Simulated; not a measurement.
**GeHBr (triplet): PBE, r2SCAN, PBE0, B3LYP, CAM-B3LYP, wB97M-V over vertical spin and charge gaps, cc-pVDZ**

Aim: run GeHBr (triplet) with these functionals over vertical spin and charge gaps, and hold them against the top wave-function level at the same points.

Method: cc-pVDZ, all electrons in the functionals; program: unnamed code, Gaussian basis.

To be run: PBE, r2SCAN, PBE0, B3LYP, CAM-B3LYP, wB97M-V, at charge 0, triplet; charge 0, singlet; charge 0, quintet; charge 1, doublet; charge 1, quartet (not every functional at every point).

6 further runs of the same task are left out: 2 for a known fault of the program, 4 set aside as unsound or not needed.

## Step 1: The geometry

The geometry is a PBE0/def2-TZVP stationary point (not a proven minimum). No spin-orbit coupling is included. The filled d shell of Ge, Br may be among the frozen orbitals whatever the setting's name suggests; the logs give the count.

3 atoms, charge 0, spin multiplicity 3.

Atoms are counted from 1 here; the program's logs count them from 0.

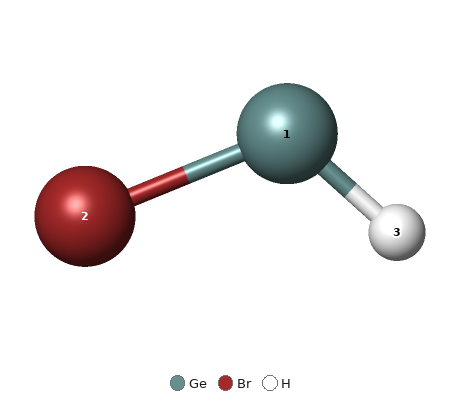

The structure; germanium teal, bromine red, hydrogen white; atoms are numbered from 1 in the order of the file.

No dispersion term is added; wB97M-V holds VV10 nonlocal correlation. B3LYP takes the VWN-RPA correlation.

The geometry shown and the zero of energy belong to the point charge 0, triplet. The yardstick, UCCSDTQ, and other wave-function levels (R restricted, U unrestricted, valence and pair active spaces) come from earlier runs.

## Step 2: PBE, charge 0, triplet

in.yaml

```yaml
crystal:
  periodic: [false, false, false]
  atoms:
    - {symbol: Ge, position_ang: [0.000000, -0.482260, 0.527082]}
    - {symbol: Br, position_ang: [0.000000, -0.416051, -1.771802]}
    - {symbol: H, position_ang: [0.000000, 0.898312, 1.244719]}
basis:
  gaussian: {orbitals: cc-pVDZ}
magnetization: {spin_polarized: true, initial_magnetization: 2}
hamiltonian: {xc: {name: PBE}}
output: {orbitals: {seedname: orbitals}}
```

Launch:

```
$ dft run in.yaml --threads 1 --pin off --events-out ev --progress --plain --max-ram 4096MiB --backend cpu
```

Log, shortened:

```text
Functional definition: PBE
  name "PBE"
  cite "Perdew, Burke & Ernzerhof, Phys. Rev. Lett. 77, 3865 (1996) doi:10.1103/PhysRevLett.77.3865"
  parent pbe
[...]
686 factors; integrals over basis functions are off by at most 1.2e-3 eV
[...]
mean field -126558.84329340 eV, -4650.9517063675 hartree, gradient 4.0e-5 eV, S^2 2.002377; 0 other end points of the search recorded, 0 dependent functions left out
reference -126558.84332206 eV, -4650.9517074206 hartree; 35, 33 occupied and 24, 26 virtual orbitals, 686 factors
Total energy: -126558.84332206 eV, -4650.9517074206 hartree
```

Wall time 1.7 s (1 thread of AMD EPYC 7R13, shared host).

From the report: ⟨S²⟩ of the determinant 2.002 (pure triplet: 2.00).

## Step 3: PBE, charge 0, singlet

Edit in.yaml of step 2 so:

```diff
@@ -8,3 +8,3 @@
   gaussian: {orbitals: cc-pVDZ}
-magnetization: {spin_polarized: true, initial_magnetization: 2}
+magnetization: {spin_polarized: true, initial_magnetization: 0}
 hamiltonian: {xc: {name: PBE}}
```

Same command.

Log, shortened:

```text
Functional definition: PBE
  name "PBE"
  cite "Perdew, Burke & Ernzerhof, Phys. Rev. Lett. 77, 3865 (1996) doi:10.1103/PhysRevLett.77.3865"
  parent pbe
[...]
686 factors; integrals over basis functions are off by at most 1.2e-3 eV
[...]
mean field -126560.10859030 eV, -4650.9982051707 hartree, gradient 2.8e-5 eV, S^2 0.000000; 1 other end points of the search recorded, 0 dependent functions left out
reference -126560.10861622 eV, -4650.9982061235 hartree; 34, 34 occupied and 25, 25 virtual orbitals, 686 factors
Total energy: -126560.10861622 eV, -4650.9982061235 hartree
```

Wall time 1.8 s (1 thread of AMD EPYC 7R13, shared host).

From the report: ⟨S²⟩ of the determinant 0.000 (pure singlet: 0.00).

From charge 0, triplet: -122.1 kJ/mol.

## Step 4: PBE, charge 0, quintet

Edit in.yaml of step 3 so:

```diff
@@ -8,3 +8,3 @@
   gaussian: {orbitals: cc-pVDZ}
-magnetization: {spin_polarized: true, initial_magnetization: 0}
+magnetization: {spin_polarized: true, initial_magnetization: 4}
 hamiltonian: {xc: {name: PBE}}
```

The command is unchanged.

Log, shortened:

```text
Functional definition: PBE
  name "PBE"
  cite "Perdew, Burke & Ernzerhof, Phys. Rev. Lett. 77, 3865 (1996) doi:10.1103/PhysRevLett.77.3865"
  parent pbe
[...]
686 factors; integrals over basis functions are off by at most 1.2e-3 eV
[...]
mean field -126552.62243649 eV, -4650.7230940926 hartree, gradient 1.9e-6 eV, S^2 6.002064; 7 other end points of the search recorded, 0 dependent functions left out
reference -126552.62246524 eV, -4650.7230951491 hartree; 36, 32 occupied and 23, 27 virtual orbitals, 686 factors
Total energy: -126552.62246524 eV, -4650.7230951491 hartree
```

Run time: 5.5 s. Hardware: 1 thread of AMD EPYC 7R13, shared host.

From the report: ⟨S²⟩ of the determinant 6.002 (pure quintet: 6.00).

From charge 0, triplet: +600.2 kJ/mol.

## Step 5: PBE, charge 1, doublet

Edit in.yaml of step 4 so:

```diff
@@ -8,3 +8,4 @@
   gaussian: {orbitals: cc-pVDZ}
-magnetization: {spin_polarized: true, initial_magnetization: 4}
+total_charge: 1
+magnetization: {spin_polarized: true, initial_magnetization: 1}
 hamiltonian: {xc: {name: PBE}}
```

The command is unchanged.

Log, shortened:

```text
Functional definition: PBE
  name "PBE"
  cite "Perdew, Burke & Ernzerhof, Phys. Rev. Lett. 77, 3865 (1996) doi:10.1103/PhysRevLett.77.3865"
  parent pbe
[...]
686 factors; integrals over basis functions are off by at most 1.2e-3 eV
[...]
mean field -126551.43132775 eV, -4650.6793216539 hartree, gradient 1.9e-5 eV, S^2 0.753417; 1 other end points of the search recorded, 0 dependent functions left out
reference -126551.43135484 eV, -4650.6793226493 hartree; 34, 33 occupied and 25, 26 virtual orbitals, 686 factors
Total energy: -126551.43135484 eV, -4650.6793226493 hartree
```

It took 2.3 s on 1 thread of AMD EPYC 7R13, shared host.

From the report: ⟨S²⟩ of the determinant 0.753 (pure doublet: 0.75).

From charge 0, triplet: +715.1 kJ/mol.

## Step 6: PBE, charge 1, quartet

Edit in.yaml of step 5 so:

```diff
@@ -9,3 +9,3 @@
 total_charge: 1
-magnetization: {spin_polarized: true, initial_magnetization: 1}
+magnetization: {spin_polarized: true, initial_magnetization: 3}
 hamiltonian: {xc: {name: PBE}}
```

Launched as before.

Log, shortened:

```text
Functional definition: PBE
  name "PBE"
  cite "Perdew, Burke & Ernzerhof, Phys. Rev. Lett. 77, 3865 (1996) doi:10.1103/PhysRevLett.77.3865"
  parent pbe
[...]
686 factors; integrals over basis functions are off by at most 1.2e-3 eV
[...]
mean field -126547.63474805 eV, -4650.5397999232 hartree, gradient 4.7e-6 eV, S^2 3.753040; 6 other end points of the search recorded, 0 dependent functions left out
reference -126547.63477848 eV, -4650.5398010415 hartree; 35, 32 occupied and 24, 27 virtual orbitals, 686 factors
Total energy: -126547.63477848 eV, -4650.5398010415 hartree
```

It took 6 s on 1 thread of AMD EPYC 7R13, shared host.

From the report: ⟨S²⟩ of the determinant 3.753 (pure quartet: 3.75).

From charge 0, triplet: +1081.5 kJ/mol.

## Step 7: r2SCAN, charge 0, triplet

in.yaml

```yaml
crystal:
  periodic: [false, false, false]
  atoms:
    - {symbol: Ge, position_ang: [0.000000, -0.482260, 0.527082]}
    - {symbol: Br, position_ang: [0.000000, -0.416051, -1.771802]}
    - {symbol: H, position_ang: [0.000000, 0.898312, 1.244719]}
basis:
  gaussian: {orbitals: cc-pVDZ}
magnetization: {spin_polarized: true, initial_magnetization: 2}
hamiltonian: {xc: {name: r2SCAN}}
output: {forces: true}
```

Launched as before.

Log:

```text
Functional definition: r2SCAN
  name "r2SCAN"
  cite "Furness, Kaplan, Ning, Perdew & Sun, J. Phys. Chem. Lett. 11, 8208 (2020) doi:10.1021/acs.jpclett.0c02405"
  cite "Furness, Kaplan, Ning, Perdew & Sun, J. Phys. Chem. Lett. 11, 9248 (2020) doi:10.1021/acs.jpclett.0c03077"
  parent r2scan
  parameter k0 = 0.174
  parameter k1 = 0.065
  parameter a1 = 4.9479
  exchange = r2scan_x(k0 = k0, k1 = k1, a1 = a1)
  correlation = r2scan_c
686 factors; integrals over basis functions are off by at most 1.2e-3 eV
mean field evaluation 1: about -126577.0223 eV, gradient 5.6e0 eV
mean field evaluation 2: about -126577.1790 eV, gradient 3.9e0 eV
mean field evaluation 4: about -126577.3239 eV, gradient 8.3e-1 eV
mean field evaluation 8: about -126577.3282 eV, gradient 1.4e-2 eV
mean field evaluation 16: about -126577.3282 eV, gradient 3.3e-5 eV
mean field -126577.32820613 eV, -4651.6310143808 hartree, gradient 3.3e-5 eV, S^2 2.004872; 0 other end points of the search recorded, 0 dependent functions left out
the calculation of the forces begins
reference -126577.32821511 eV, -4651.6310147107 hartree; 35, 33 occupied and 24, 26 virtual orbitals, 686 factors
Total energy: -126577.32821511 eV, -4651.6310147107 hartree
Atom 0 at     0.000000    -0.482260     0.527082 Å, force    -0.000000    -0.054457     0.223646 eV/Å
Atom 1 at     0.000000    -0.416051    -1.771802 Å, force    -0.000000     0.016263    -0.227321 eV/Å
Atom 2 at     0.000000     0.898312     1.244719 Å, force     0.000000     0.038194     0.003675 eV/Å
Dipole moment:    -0.000000     0.026917     0.266992 e Å
```

It took 4 s on 1 thread of AMD EPYC 7R13, shared host.

From the report: ⟨S²⟩ of the determinant 2.005 (pure triplet: 2.00).

## Step 8: r2SCAN, charge 0, singlet

Edit in.yaml of step 7 so:

```diff
@@ -8,4 +8,3 @@
   gaussian: {orbitals: cc-pVDZ}
-magnetization: {spin_polarized: true, initial_magnetization: 2}
+magnetization: {spin_polarized: true, initial_magnetization: 0}
 hamiltonian: {xc: {name: r2SCAN}}
-output: {forces: true}
```

The command is unchanged.

Log, shortened:

```text
Functional definition: r2SCAN
  name "r2SCAN"
  cite "Furness, Kaplan, Ning, Perdew & Sun, J. Phys. Chem. Lett. 11, 8208 (2020) doi:10.1021/acs.jpclett.0c02405"
  cite "Furness, Kaplan, Ning, Perdew & Sun, J. Phys. Chem. Lett. 11, 9248 (2020) doi:10.1021/acs.jpclett.0c03077"
  parent r2scan
[...]
686 factors; integrals over basis functions are off by at most 1.2e-3 eV
[...]
mean field -126578.38475712 eV, -4651.6698419134 hartree, gradient 6.5e-6 eV, S^2 0.000000; 1 other end points of the search recorded, 0 dependent functions left out
reference -126578.38476539 eV, -4651.6698422175 hartree; 34, 34 occupied and 25, 25 virtual orbitals, 686 factors
Total energy: -126578.38476539 eV, -4651.6698422175 hartree
```

It took 4.3 s on 1 thread of AMD EPYC 7R13, shared host.

From the report: ⟨S²⟩ of the determinant 0.000 (pure singlet: 0.00).

From charge 0, triplet: -101.9 kJ/mol.

## Step 9: r2SCAN, charge 0, quintet

Edit in.yaml of step 8 so:

```diff
@@ -8,3 +8,4 @@
   gaussian: {orbitals: cc-pVDZ}
-magnetization: {spin_polarized: true, initial_magnetization: 0}
+magnetization: {spin_polarized: true, initial_magnetization: 4}
 hamiltonian: {xc: {name: r2SCAN}}
+output: {forces: true}
```

Same command.

Log:

```text
Functional definition: r2SCAN
  name "r2SCAN"
  cite "Furness, Kaplan, Ning, Perdew & Sun, J. Phys. Chem. Lett. 11, 8208 (2020) doi:10.1021/acs.jpclett.0c02405"
  cite "Furness, Kaplan, Ning, Perdew & Sun, J. Phys. Chem. Lett. 11, 9248 (2020) doi:10.1021/acs.jpclett.0c03077"
  parent r2scan
  parameter k0 = 0.174
  parameter k1 = 0.065
  parameter a1 = 4.9479
  exchange = r2scan_x(k0 = k0, k1 = k1, a1 = a1)
  correlation = r2scan_c
686 factors; integrals over basis functions are off by at most 1.2e-3 eV
mean field evaluation 1: about -126569.4260 eV, gradient 1.2e1 eV
mean field evaluation 2: about -126561.8309 eV, gradient 3.0e1 eV
mean field evaluation 4: about -126571.0672 eV, gradient 1.4e0 eV
mean field evaluation 8: about -126571.0857 eV, gradient 4.2e-2 eV
mean field evaluation 16: about -126571.0857 eV, gradient 2.7e-4 eV
mean field evaluation 32: about -126571.0857 eV, gradient 1.9e-5 eV
mean field evaluation 64: about -126570.8332 eV, gradient 4.6e0 eV
mean field -126571.08566671 eV, -4651.4016052884 hartree, gradient 4.7e-8 eV, S^2 6.005273; 7 other end points of the search recorded, 0 dependent functions left out
the calculation of the forces begins
reference -126571.08567606 eV, -4651.4016056319 hartree; 36, 32 occupied and 23, 27 virtual orbitals, 686 factors
Total energy: -126571.08567606 eV, -4651.4016056319 hartree
Atom 0 at     0.000000    -0.482260     0.527082 Å, force     0.000000     0.280984     5.538302 eV/Å
Atom 1 at     0.000000    -0.416051    -1.771802 Å, force     0.000000    -0.367562    -6.507440 eV/Å
Atom 2 at     0.000000     0.898312     1.244719 Å, force    -0.000000     0.086578     0.969138 eV/Å
Dipole moment:    -0.000000    -0.034074    -0.546537 e Å
```

Run time: 23 s. Hardware: 1 thread of AMD EPYC 7R13, shared host.

From the report: ⟨S²⟩ of the determinant 6.005 (pure quintet: 6.00).

From charge 0, triplet: +602.3 kJ/mol.

## Step 10: r2SCAN, charge 1, doublet

Edit in.yaml of step 9 so:

```diff
@@ -8,3 +8,4 @@
   gaussian: {orbitals: cc-pVDZ}
-magnetization: {spin_polarized: true, initial_magnetization: 4}
+total_charge: 1
+magnetization: {spin_polarized: true, initial_magnetization: 1}
 hamiltonian: {xc: {name: r2SCAN}}
```

Same command.

Log:

```text
Functional definition: r2SCAN
  name "r2SCAN"
  cite "Furness, Kaplan, Ning, Perdew & Sun, J. Phys. Chem. Lett. 11, 8208 (2020) doi:10.1021/acs.jpclett.0c02405"
  cite "Furness, Kaplan, Ning, Perdew & Sun, J. Phys. Chem. Lett. 11, 9248 (2020) doi:10.1021/acs.jpclett.0c03077"
  parent r2scan
  parameter k0 = 0.174
  parameter k1 = 0.065
  parameter a1 = 4.9479
  exchange = r2scan_x(k0 = k0, k1 = k1, a1 = a1)
  correlation = r2scan_c
686 factors; integrals over basis functions are off by at most 1.2e-3 eV
mean field evaluation 1: about -126566.4841 eV, gradient 2.0e1 eV
mean field evaluation 2: about -126519.4009 eV, gradient 7.4e1 eV
mean field evaluation 4: about -126569.4952 eV, gradient 4.0e0 eV
mean field evaluation 8: about -126569.6193 eV, gradient 8.2e-2 eV
mean field evaluation 16: about -126569.6193 eV, gradient 3.0e-5 eV
mean field -126569.61934731 eV, -4651.3477190442 hartree, gradient 3.0e-5 eV, S^2 0.758122; 0 other end points of the search recorded, 0 dependent functions left out
the calculation of the forces begins
reference -126569.61935608 eV, -4651.3477193667 hartree; 34, 33 occupied and 25, 26 virtual orbitals, 686 factors
Total energy: -126569.61935608 eV, -4651.3477193667 hartree
Atom 0 at     0.000000    -0.482260     0.527082 Å, force    -0.000000    -0.402695    -1.326755 eV/Å
Atom 1 at     0.000000    -0.416051    -1.771802 Å, force     0.000000     0.013264     1.204163 eV/Å
Atom 2 at     0.000000     0.898312     1.244719 Å, force     0.000000     0.389430     0.122592 eV/Å
Dipole moment:    -0.000000     0.097943     0.832108 e Å
```

Wall time 4.2 s (1 thread of AMD EPYC 7R13, shared host).

From the report: ⟨S²⟩ of the determinant 0.758 (pure doublet: 0.75).

From charge 0, triplet: +743.8 kJ/mol.

## Step 11: r2SCAN, charge 1, quartet

Edit in.yaml of step 10 so:

```diff
@@ -9,3 +9,3 @@
 total_charge: 1
-magnetization: {spin_polarized: true, initial_magnetization: 1}
+magnetization: {spin_polarized: true, initial_magnetization: 3}
 hamiltonian: {xc: {name: r2SCAN}}
```

The command is unchanged.

Log:

```text
Functional definition: r2SCAN
  name "r2SCAN"
  cite "Furness, Kaplan, Ning, Perdew & Sun, J. Phys. Chem. Lett. 11, 8208 (2020) doi:10.1021/acs.jpclett.0c02405"
  cite "Furness, Kaplan, Ning, Perdew & Sun, J. Phys. Chem. Lett. 11, 9248 (2020) doi:10.1021/acs.jpclett.0c03077"
  parent r2scan
  parameter k0 = 0.174
  parameter k1 = 0.065
  parameter a1 = 4.9479
  exchange = r2scan_x(k0 = k0, k1 = k1, a1 = a1)
  correlation = r2scan_c
686 factors; integrals over basis functions are off by at most 1.2e-3 eV
mean field evaluation 1: about -126565.4320 eV, gradient 8.5e0 eV
mean field evaluation 2: about -126565.7934 eV, gradient 5.7e0 eV
mean field evaluation 4: about -126565.9952 eV, gradient 4.0e-1 eV
mean field evaluation 8: about -126565.9959 eV, gradient 1.1e-2 eV
mean field evaluation 16: about -126565.9959 eV, gradient 1.9e-5 eV
mean field evaluation 32: about -126566.0376 eV, gradient 2.0e-2 eV
mean field evaluation 64: about -126565.9959 eV, gradient 1.5e-6 eV
mean field -126566.03756364 eV, -4651.2160909224 hartree, gradient 8.5e-7 eV, S^2 3.757016; 7 other end points of the search recorded, 0 dependent functions left out
the calculation of the forces begins
reference -126566.03757285 eV, -4651.2160912606 hartree; 35, 32 occupied and 24, 27 virtual orbitals, 686 factors
Total energy: -126566.03757285 eV, -4651.2160912606 hartree
Atom 0 at     0.000000    -0.482260     0.527082 Å, force    -0.000000    -0.286335     2.939558 eV/Å
Atom 1 at     0.000000    -0.416051    -1.771802 Å, force     0.000000     0.171643    -2.850044 eV/Å
Atom 2 at     0.000000     0.898312     1.244719 Å, force     0.000000     0.114692    -0.089514 eV/Å
Dipole moment:    -0.000000     0.082115    -0.000113 e Å
```

It took 27 s on 1 thread of AMD EPYC 7R13, shared host.

From the report: ⟨S²⟩ of the determinant 3.757 (pure quartet: 3.75).

From charge 0, triplet: +1089.4 kJ/mol.

## Step 12: PBE0, charge 0, triplet

Edit in.yaml of step 11 so:

```diff
@@ -8,5 +8,4 @@
   gaussian: {orbitals: cc-pVDZ}
-total_charge: 1
-magnetization: {spin_polarized: true, initial_magnetization: 3}
-hamiltonian: {xc: {name: r2SCAN}}
-output: {forces: true}
+magnetization: {spin_polarized: true, initial_magnetization: 2}
+hamiltonian: {xc: {name: PBE0}}
+output: {forces: true, orbitals: {seedname: orbitals}}
```

The command is unchanged.

Log:

```text
Functional definition: PBE0
  name "PBE0"
  cite "Adamo & Barone, J. Chem. Phys. 110, 6158 (1999) doi:10.1063/1.478522"
  cite "Perdew, Burke & Ernzerhof, Phys. Rev. Lett. 77, 3865 (1996) doi:10.1103/PhysRevLett.77.3865"
  parent pbe
  parameter a = 0.25
  parameter kappa = 0.804
  parameter beta = 0.06672455060314922
  exchange = (1 - a)*pbe_x(kappa = kappa, mu = beta*pi^2/3) + a*exact_x
  correlation = pbe_c(beta = beta)
686 factors; integrals over basis functions are off by at most 1.2e-3 eV
mean field evaluation 1: about -126562.5223 eV, gradient 4.6e0 eV
mean field evaluation 2: about -126562.6898 eV, gradient 2.7e0 eV
mean field evaluation 4: about -126562.7500 eV, gradient 4.2e-1 eV
mean field evaluation 8: about -126562.7621 eV, gradient 4.1e-2 eV
mean field evaluation 16: about -126562.7621 eV, gradient 8.2e-5 eV
mean field -126562.76212531 eV, -4651.0957207839 hartree, gradient 8.2e-5 eV, S^2 2.003779; 0 other end points of the search recorded, 0 dependent functions left out
the calculation of the forces begins
reference -126562.76214677 eV, -4651.0957215724 hartree; 35, 33 occupied and 24, 26 virtual orbitals, 686 factors
Total energy: -126562.76214677 eV, -4651.0957215724 hartree
Atom 0 at     0.000000    -0.482260     0.527082 Å, force     0.000000    -0.082345     0.153232 eV/Å
Atom 1 at     0.000000    -0.416051    -1.771802 Å, force    -0.000000     0.010921    -0.180850 eV/Å
Atom 2 at     0.000000     0.898312     1.244719 Å, force    -0.000000     0.071424     0.027618 eV/Å
Dipole moment:    -0.000000     0.024421     0.276414 e Å
```

It took 3 s on 1 thread of AMD EPYC 7R13, shared host.

From the report: ⟨S²⟩ of the determinant 2.004 (pure triplet: 2.00).

The fields below are evaluated on a grid from the run's orbitals.

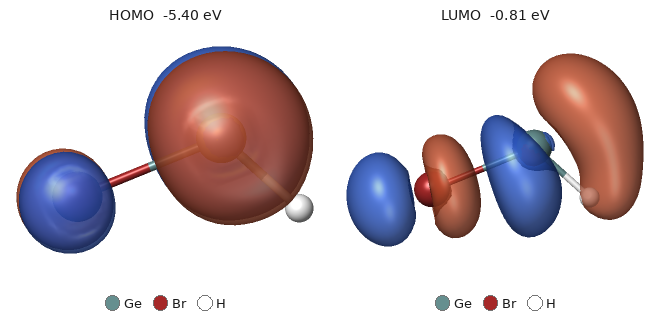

Frontier orbitals at PBE0/cc-pVDZ (alpha spin); each surface holds 70 % of the orbital's density, blue and red mark the sign.

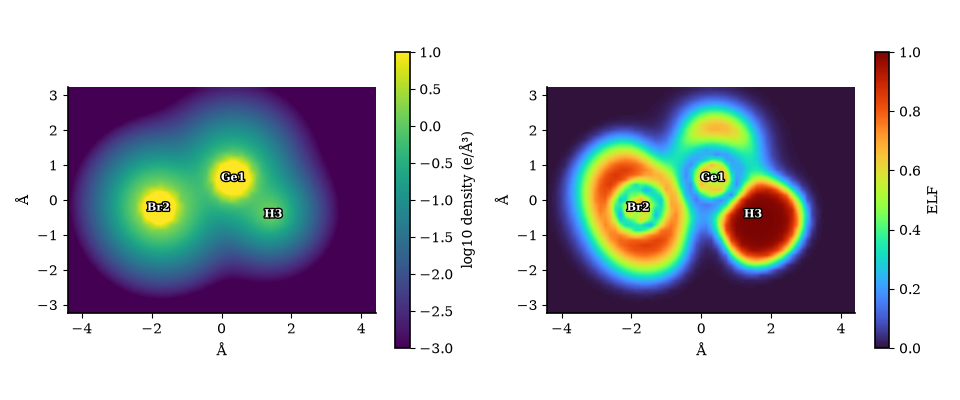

Density (left) and ELF (right) in a plane through or near 3 of the atoms.

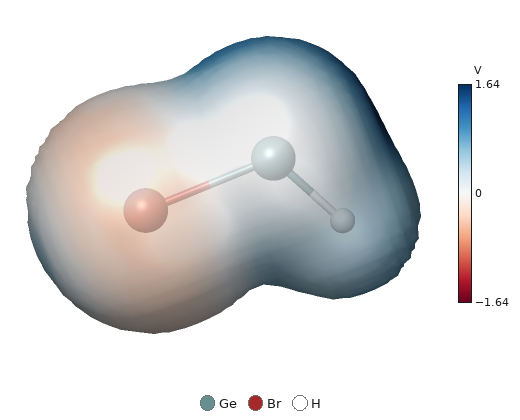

The potential that a unit positive charge feels on the 0.002 e/bohr³ surface, from -0.40 V near Br2 to 1.64 V near Ge1.

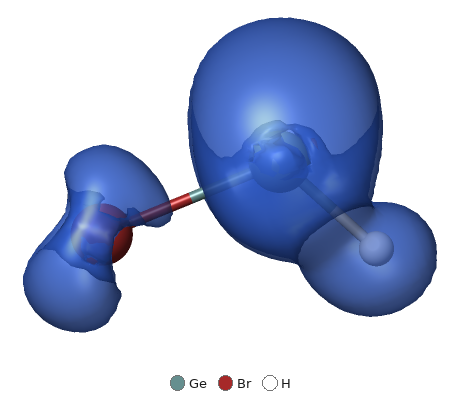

Spin density at ±0.03 e/Å³ (alpha excess blue, beta excess red).

[end of part 1 of 3]
